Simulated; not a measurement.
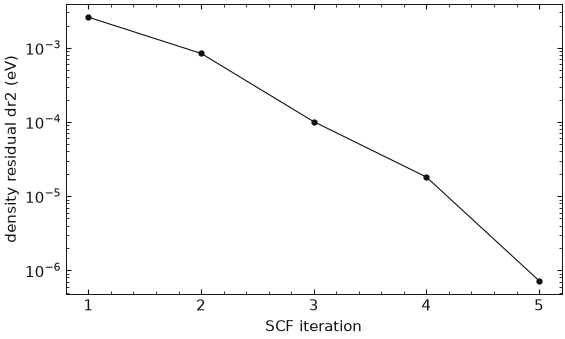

The plot shows the SCF iterations of a calculation: density residual dr2. The starting density is a sum of atomic densities corrected by a trained network.

Sn (1 atom in the cell), run with an electronic-structure code.

```
crystal:
  lattice:
    - [-1.6371645599, 1.6371645599, 2.6252550928]
    - [1.6371645599, -1.6371645599, 2.6252550928]
    - [1.6371645599, 1.6371645599, -2.6252550928]
  atoms:
    - { symbol: Sn, position: [0.0, 0.0, 0.0] }
  symmetry: { detect: false }
basis:
  ecutwfc: 500
kpoints:
  mp_grid: { grid: [18, 18, 18] }
hamiltonian:
  xc: r2scan
scf:
  occupations: { method: cold, width: 0.1 }
output:
  forces: true
  eigenvalues: true
  stress: true
```

Command:
```bash
dft run input.yaml --threads 1 --pin off --max-ram 2560MiB --backend cpu --events-out ev --progress --plain --runs-dir out
```

Question: Was self-consistency reached?

Answer: It did not finish: the time limit cut it off after 5 iterations. The residual is still falling at the last step (down to 7 × 10⁻⁷). From the first spectrum the program read the system as a metal and chose the Kerker preconditioner.

Question: Read the residual at the first and at the last step drawn.

Answer: It starts near 2.6 × 10⁻³ and ends near 7 × 10⁻⁷ eV.
